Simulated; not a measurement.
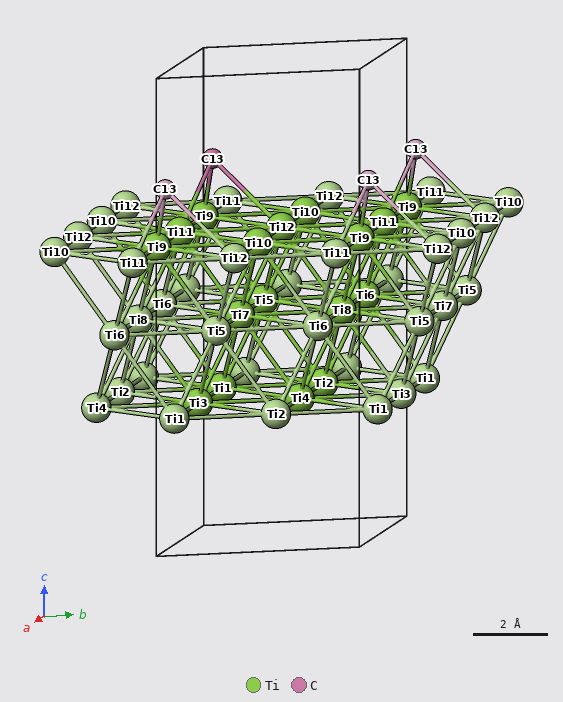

Fig. 1: The input geometry (ball-and-stick view of the cell of the calculation, with the vacuum cut short, seen slightly off an axis; neighbours outside the cell are drawn fainter; atoms are numbered from 1 in the order of the input). An atom can appear more than once, as a periodic image.

## Run report: Ti12C, geometry relaxation (part 1 of 3)

- system: Ti12C (slab, 13 atoms in the cell)
- method: DFT PBE, scalar-relativistic, plane waves, PAW, PAW set soft_1, no spin polarisation

The structure derives from an entry of the Crystallography Open Database. The input holds or restrains some coordinates. Forces given for the steps count only the free coordinates. Figures and captions count atoms from 1; the log counts them from 0 in places.

Input file
```yaml
crystal:
  lattice:
    - [5.815089385, 0.0, 0.0]
    - [-2.9075446925, 5.0360151327, 0.0]
    - [0.0, 0.0, 19.9935258504]
  atoms:
    - { symbol: Ti, position: [0.3333333333, 0.1666666667, 0.2000647625] }
    - { symbol: Ti, position: [0.3333333333, 0.6666666667, 0.2000647625] }
    - { symbol: Ti, position: [0.8333333333, 0.1666666667, 0.2000647625] }
    - { symbol: Ti, position: [0.8333333333, 0.6666666667, 0.2000647625] }
    - { symbol: Ti, position: [0.1666666667, 0.3333333333, 0.3124429301] }
    - { symbol: Ti, position: [0.1666666667, 0.8333333333, 0.3124429301] }
    - { symbol: Ti, position: [0.6666666667, 0.3333333333, 0.3124429301] }
    - { symbol: Ti, position: [0.6666666667, 0.8333333333, 0.3124429301] }
    - { symbol: Ti, position: [0.0, 0.0, 0.4248138079] }
    - { symbol: Ti, position: [0.0, 0.5, 0.4248138079] }
    - { symbol: Ti, position: [0.5, 0.0, 0.4248138079] }
    - { symbol: Ti, position: [0.5, 0.5, 0.4248138079] }
    - { symbol: C, position: [0.1666666667, 0.0833333333, 0.5108416558] }
basis:
  ecutwfc: 420
kpoints:
  mp_grid: { grid: [6, 6, 1] }
hamiltonian:
  xc: pbe
  pseudopotentials: { kind: paw, paw: { folder: soft_1 } }
scf:
  occupations: { method: gaussian, width: 0.1 }
output:
  forces: true
  eigenvalues: true
  write_density: true
  write_potential: true
  elf: true
  volumetric_format: npy
relax:
  adjacent_minimum: "off"
  f_tol: 0.025
  max_steps: 16
  constraints:
    - { sites: [0, 1, 2, 3, 4, 5, 6, 7, 8, 9, 10, 11] }
    - { sites: [12], fix: xy }
efield:
  axis: 3
  dipole_correction: true
  ramp_width: 0.04
```

Machine: 2 threads of AMD EPYC (Zen 5), 32 GiB of memory available, shared host.

Run as:
```bash
dft run input.yaml --threads 2 --pin off --max-ram 6144MiB --backend cpu --events-out ev --progress --plain --runs-dir out
```

The program's output
```
Engine: dft, x86_64-unknown-linux-gnu
Pseudopotentials: kind: paw
Pseudopotential: Ti, paw, valence charge 12, recommended cutoff 420 eV (normal), [file]
Pseudopotential: C, paw, valence charge 4, recommended cutoff 420 eV (normal), [file]
Functional definition: PBE
  parameter kappa = 0.804
  parameter beta = 0.06672455060314922
  exchange = pbe_x(kappa = kappa, mu = beta*pi^2/3)
  correlation = pbe_c(beta = beta)
Crystal: 13 atoms, lattice volume = 585.508 Å³
Basis set: ecut = 420 eV, 11479 PW (Γ), exchange–correlation on 80×80×270 points (8 copies of the dense FFT grid, shifted against one another)
Bands: 89, of which v1, the nominal top of the filled ones, is band 74 counted from 1 (73 counted from 0)
Symmetry: 2 space group operations
Space group: Cm (ITA 8), of the structure as read, at distance tolerance 8.4e-5 Å
k-points: 13 of 36 (time reversal used)
Non-local potential: Ti, projectors of the file, l = 0: 3, l = 1: 2, l = 2: 3, l = 3: 1
Non-local potential: C, projectors of the file, l = 0: 2, l = 1: 2, l = 2: 1
PAW form: soft (Blöchl's): semilocal exchange-correlation on the pseudo side does not see the compensation charge
PAW one-centre angular grid: Ti, 590 points (default); XC on 64 Gauss nodes
PAW one-centre angular grid: C, 110 points (default); XC on 64 Gauss nodes
Initial density: superposition of atomic densities (neutral atoms: chi_scale 0, normalization atom)
Initial wavefunctions: pseudopotential atomic-orbital guess
Functional: x = pbe(κ = 0.804, μ = 0.2195149727645171), c = pbe(β = 0.06672455060314922)
SCF iter   1: F=—  HF=-30249.251746 eV  |F-HF|=—  |Δ(HF+E_count)|=         —  Δρ=6.29e-2  dr2=1.58e2  ethr=3.10e-3  p=-0.000 e·Å  D=-1.76e-6 V/Å  ΔV_dip=0.00 eV  dr2_dipole=1.62e1  V_vac-E_F(+/−)=8.07/8.07 eV  ⟨swp⟩=10.1  Hψ=5610  notcnv=0
efield: sawtooth ramp at fractional position 0.8355 (placed from the atoms, in the widest stretch of the axis that holds none; the zero of the levels goes with the place), width 0.0400; the density the first Hamiltonian is built on has a dipole p = -0.000 e·Å; the dipole correction subtracts the counter field D = -1.76e-6 V/Å, which shifts the + side's vacuum level by +0.00 eV against the − side's; the planar-averaged density in the ramp window peaks in size at 1.6e-6 e/Å³
preconditioner: auto → LDOS  [metal: Δε(μ)=0.021 eV  Ē_g=2.952 eV  σ=0.100 eV  W_gap=0.12  n_scr=84 (ndim 8)  ℏωp=11.1 eV  f_vac=0.530  D(μ)=15.30/eV (n_scr^D=84)  β→1.0]
SCF iter   2: F=—  HF=-30248.103468 eV  |F-HF|=—  |Δ(HF+E_count)|=    1.15e0  Δρ=6.58e-2  dr2=2.32e2  ethr=3.10e-3  p=-0.689 e·Å  D=-2.13e-1 V/Å  ΔV_dip=4.26 eV  dr2_dipole=7.29e1  V_vac-E_F(+/−)=5.37/1.11 eV  ⟨swp⟩=8.2  Hψ=4021  notcnv=0  defer=45
SCF iter   3: F=—  HF=-30236.849695 eV  |F-HF|=—  |Δ(HF+E_count)|=    1.13e1  Δρ=1.01e-2  dr2=2.33e0  ethr=3.10e-3  p=-0.189 e·Å  D=-5.85e-2 V/Å  ΔV_dip=1.17 eV  dr2_dipole=8.32e-1  V_vac-E_F(+/−)=6.12/4.95 eV  ⟨swp⟩=6.8  Hψ=3345  notcnv=0  defer=43
SCF iter   4: F=—  HF=-30236.905696 eV  |F-HF|=—  |Δ(HF+E_count)|=   5.60e-2  Δρ=3.57e-3  dr2=9.54e-2  ethr=1.57e-3  p=-0.168 e·Å  D=-5.19e-2 V/Å  ΔV_dip=1.04 eV  dr2_dipole=1.97e-3  V_vac-E_F(+/−)=5.88/4.85 eV  ⟨swp⟩=3.7  Hψ=1816  notcnv=0  defer=45
SCF iter   5: F=—  HF=-30236.901284 eV  |F-HF|=—  |Δ(HF+E_count)|=   4.41e-3  Δρ=1.34e-3  dr2=1.88e-2  ethr=6.45e-5  p=-0.168 e·Å  D=-5.18e-2 V/Å  ΔV_dip=1.04 eV  dr2_dipole=3.61e-4  V_vac-E_F(+/−)=5.77/4.73 eV  ⟨swp⟩=3.7  Hψ=2470  notcnv=0  defer=44
SCF iter   6: F=—  HF=-30236.904332 eV  |F-HF|=—  |Δ(HF+E_count)|=   3.05e-3  Δρ=6.26e-4  dr2=6.41e-3  ethr=1.27e-5  p=-0.169 e·Å  D=-5.22e-2 V/Å  ΔV_dip=1.04 eV  dr2_dipole=9.64e-4  V_vac-E_F(+/−)=5.74/4.69 eV  ⟨swp⟩=2.0  Hψ=1591  notcnv=0  defer=44
SCF iter   7: F=—  HF=-30236.904854 eV  |F-HF|=—  |Δ(HF+E_count)|=   5.22e-4  Δρ=2.48e-4  dr2=9.51e-4  ethr=4.33e-6  p=-0.173 e·Å  D=-5.34e-2 V/Å  ΔV_dip=1.07 eV  dr2_dipole=1.47e-5  V_vac-E_F(+/−)=5.71/4.64 eV  ⟨swp⟩=2.0  Hψ=1504  notcnv=0  defer=44
SCF iter   8: F=—  HF=-30236.904923 eV  |F-HF|=—  |Δ(HF+E_count)|=   6.85e-5  Δρ=1.33e-4  dr2=5.56e-4  ethr=6.42e-7  p=-0.176 e·Å  D=-5.43e-2 V/Å  ΔV_dip=1.09 eV  dr2_dipole=1.38e-4  V_vac-E_F(+/−)=5.69/4.60 eV  ⟨swp⟩=3.6  Hψ=2217  notcnv=0  defer=44
SCF iter   9: F=—  HF=-30236.904949 eV  |F-HF|=—  |Δ(HF+E_count)|=   2.61e-5  Δρ=5.86e-5  dr2=3.76e-5  ethr=3.75e-7  p=-0.177 e·Å  D=-5.46e-2 V/Å  ΔV_dip=1.09 eV  dr2_dipole=4.74e-6  V_vac-E_F(+/−)=5.68/4.59 eV  ⟨swp⟩=1.7  Hψ=1246  notcnv=0  defer=44
SCF iter  10: F=—  HF=-30236.904956 eV  |F-HF|=—  |Δ(HF+E_count)|=   6.62e-6  Δρ=1.82e-5  dr2=1.94e-5  ethr=1.06e-8  p=-0.177 e·Å  D=-5.48e-2 V/Å  ΔV_dip=1.10 eV  dr2_dipole=1.13e-5  V_vac-E_F(+/−)=5.68/4.59 eV  ⟨swp⟩=32.7  Hψ=13874  notcnv=0
SCF iter  11: F=-30236.904957 eV  HF=-30236.904957 eV  |F-HF|=1.35e-7  |Δ(HF+E_count)|=   1.45e-6  Δρ=9.00e-6  dr2=9.39e-7  ethr=1.06e-8  p=-0.178 e·Å  D=-5.49e-2 V/Å  ΔV_dip=1.10 eV  dr2_dipole=2.41e-7  V_vac-E_F(+/−)=5.68/4.59 eV  ⟨swp⟩=14.5  Hψ=9771  notcnv=0
SCF 1 converged in 11 iterations: F = -30236.904957 eV  dr2 = 9.39e-7
  Residual-converged pass: ⟨swp⟩=1.1  Hψ=1216  notcnv=0  max |occ|·‖R‖ = 7.0e-9 eV (tolerance 1.0e-8 eV)  dr2=9.39e-7  dr2_onsite=2.57e-8  max |Δocc| = 1.4e-10
  greatest PAW one-centre occupation: 0.999 electrons in one spin orbital (limit 2), on the Ti atom at site 3 (counted from 0), in its partial waves of l = 0
relax step   1: F+E_penalty+E_count = -30236.90495699 eV  Δ(F+E_penalty+E_count) = +0.000e0 eV  max|allowed force component| = 2.398e0 eV/Å  Δτ_max = 0.0000 Å  (11 SCF iters, dr2 threshold 1.56e-5 eV, accepted)
Initial density: handed on by an earlier stage of this run
Initial wavefunctions: those handed on with the density
iter 1 solved again at ethr=5.54e-4 eV; its pass at ethr=3.10e-3 eV (dr2=8.20e-1 eV) is discarded
SCF iter   1: F=—  HF=-30237.144173 eV  |F-HF|=—  |Δ(HF+E_count)|=         —  Δρ=6.28e-3  dr2=8.84e-1  ethr=5.54e-4  p=-0.178 e·Å  D=-5.49e-2 V/Å  ΔV_dip=1.10 eV  dr2_dipole=1.96e-1  V_vac-E_F(+/−)=5.70/4.60 eV  ⟨swp⟩=1.0  Hψ=3037  notcnv=0  defer=31
efield: sawtooth ramp at fractional position 0.8355 (handed on by an earlier solve), width 0.0400; the density the first Hamiltonian is built on has a dipole p = -0.178 e·Å; the dipole correction subtracts the counter field D = -5.49e-2 V/Å, which shifts the + side's vacuum level by +1.10 eV against the − side's; the planar-averaged density in the ramp window peaks in size at 5.2e-6 e/Å³
preconditioner: auto → LDOS  [metal: Δε(μ)=0.010 eV  Ē_g=2.377 eV  σ=0.100 eV  W_gap=0.06  n_scr=84 (ndim 8)  ℏωp=11.1 eV  f_vac=0.549  D(μ)=24.24/eV (n_scr^D=214)  β→1.0]
SCF iter   2: F=—  HF=-30237.112400 eV  |F-HF|=—  |Δ(HF+E_count)|=   3.18e-2  Δρ=5.23e-3  dr2=4.71e-1  ethr=5.54e-4  p=-0.167 e·Å  D=-5.17e-2 V/Å  ΔV_dip=1.03 eV  dr2_dipole=9.71e-2  V_vac-E_F(+/−)=5.61/4.58 eV  ⟨swp⟩=2.1  Hψ=1604  notcnv=0  defer=31
SCF iter   3: F=—  HF=-30237.092435 eV  |F-HF|=—  |Δ(HF+E_count)|=   2.00e-2  Δρ=1.05e-3  dr2=2.07e-2  ethr=3.18e-4  p=-0.166 e·Å  D=-5.12e-2 V/Å  ΔV_dip=1.02 eV  dr2_dipole=3.72e-3  V_vac-E_F(+/−)=5.61/4.58 eV  ⟨swp⟩=2.0  Hψ=1560  notcnv=0  defer=32
SCF iter   4: F=—  HF=-30237.091654 eV  |F-HF|=—  |Δ(HF+E_count)|=   7.81e-4  Δρ=1.90e-4  dr2=4.76e-4  ethr=1.40e-5  p=-0.162 e·Å  D=-5.01e-2 V/Å  ΔV_dip=1.00 eV  dr2_dipole=1.73e-5  V_vac-E_F(+/−)=5.59/4.58 eV  ⟨swp⟩=2.2  Hψ=1678  notcnv=0  defer=29
SCF iter   5: F=—  HF=-30237.091665 eV  |F-HF|=—  |Δ(HF+E_count)|=   1.11e-5  Δρ=7.96e-5  dr2=1.32e-4  ethr=3.21e-7  p=-0.161 e·Å  D=-4.97e-2 V/Å  ΔV_dip=0.99 eV  dr2_dipole=4.22e-5  V_vac-E_F(+/−)=5.58/4.58 eV  ⟨swp⟩=2.1  Hψ=1527  notcnv=0  defer=29
SCF iter   6: F=-30237.091640 eV  HF=-30237.091666 eV  |F-HF|=2.57e-5  |Δ(HF+E_count)|=   1.17e-6  Δρ=3.47e-5  dr2=2.49e-5  ethr=6.76e-8  p=-0.160 e·Å  D=-4.96e-2 V/Å  ΔV_dip=0.99 eV  dr2_dipole=7.65e-6  V_vac-E_F(+/−)=5.57/4.58 eV  ⟨swp⟩=23.1  Hψ=11076  notcnv=0
SCF 2 converged in 6 iterations: F = -30237.091640 eV  dr2 = 2.49e-5
relax step   2: F+E_penalty+E_count = -30237.09164020 eV  Δ(F+E_penalty+E_count) = -1.867e-1 eV  max|allowed force component| = 1.207e0 eV/Å  Δτ_max = 0.1011 Å  (6 SCF iters, dr2 threshold 1.00e-4 eV, accepted)
iter 1 solved again at ethr=4.14e-4 eV; its pass at ethr=3.10e-3 eV (dr2=6.12e-1 eV) is discarded
SCF iter   1: F=—  HF=-30237.179926 eV  |F-HF|=—  |Δ(HF+E_count)|=         —  Δρ=5.68e-3  dr2=6.62e-1  ethr=4.14e-4  p=-0.160 e·Å  D=-4.96e-2 V/Å  ΔV_dip=0.99 eV  dr2_dipole=1.21e-1  V_vac-E_F(+/−)=5.58/4.59 eV  ⟨swp⟩=1.0  Hψ=3011  notcnv=0  defer=37
efield: sawtooth ramp at fractional position 0.8355 (handed on by an earlier solve), width 0.0400; the density the first Hamiltonian is built on has a dipole p = -0.160 e·Å; the dipole correction subtracts the counter field D = -4.96e-2 V/Å, which shifts the + side's vacuum level by +0.99 eV against the − side's; the planar-averaged density in the ramp window peaks in size at 5.2e-6 e/Å³
preconditioner: auto → LDOS  [metal: Δε(μ)=0.007 eV  Ē_g=2.390 eV  σ=0.100 eV  W_gap=0.04  n_scr=84 (ndim 8)  ℏωp=11.1 eV  f_vac=0.551  D(μ)=24.21/eV (n_scr^D=214)  β→1.0]
SCF iter   2: F=—  HF=-30237.152879 eV  |F-HF|=—  |Δ(HF+E_count)|=   2.70e-2  Δρ=4.62e-3  dr2=2.90e-1  ethr=4.14e-4  p=-0.145 e·Å  D=-4.48e-2 V/Å  ΔV_dip=0.90 eV  dr2_dipole=3.89e-2  V_vac-E_F(+/−)=5.48/4.58 eV  ⟨swp⟩=2.0  Hψ=1620  notcnv=0  defer=37
SCF iter   3: F=—  HF=-30237.135827 eV  |F-HF|=—  |Δ(HF+E_count)|=   1.71e-2  Δρ=9.10e-4  dr2=1.48e-2  ethr=1.96e-4  p=-0.146 e·Å  D=-4.51e-2 V/Å  ΔV_dip=0.90 eV  dr2_dipole=2.41e-3  V_vac-E_F(+/−)=5.49/4.58 eV  ⟨swp⟩=2.0  Hψ=1575  notcnv=0  defer=36
SCF iter   4: F=—  HF=-30237.135195 eV  |F-HF|=—  |Δ(HF+E_count)|=   6.32e-4  Δρ=1.57e-4  dr2=3.94e-4  ethr=1.00e-5  p=-0.143 e·Å  D=-4.42e-2 V/Å  ΔV_dip=0.88 eV  dr2_dipole=5.33e-5  V_vac-E_F(+/−)=5.47/4.58 eV  ⟨swp⟩=2.4  Hψ=1672  notcnv=0  defer=34
SCF iter   5: F=-30237.135137 eV  HF=-30237.135189 eV  |F-HF|=5.25e-5  |Δ(HF+E_count)|=   5.79e-6  Δρ=5.59e-5  dr2=5.55e-5  ethr=6.15e-8  p=-0.142 e·Å  D=-4.39e-2 V/Å  ΔV_dip=0.88 eV  dr2_dipole=1.28e-5  V_vac-E_F(+/−)=5.46/4.58 eV  ⟨swp⟩=23.3  Hψ=12530  notcnv=0
SCF 3 converged in 5 iterations: F = -30237.135137 eV  dr2 = 5.55e-5
  Residual-converged pass: ⟨swp⟩=1.2  Hψ=1212  notcnv=0  max |occ|·‖R‖ = 7.0e-9 eV (tolerance 1.0e-8 eV)  dr2=5.55e-5  dr2_onsite=1.04e-6  max |Δocc| = 8.9e-11
relax step   3: F+E_penalty+E_count = -30237.13513667 eV  Δ(F+E_penalty+E_count) = -4.350e-2 eV  max|allowed force component| = 3.114e-1 eV/Å  Δτ_max = 0.0883 Å  (5 SCF iters, dr2 threshold 9.10e-5 eV, accepted)
```
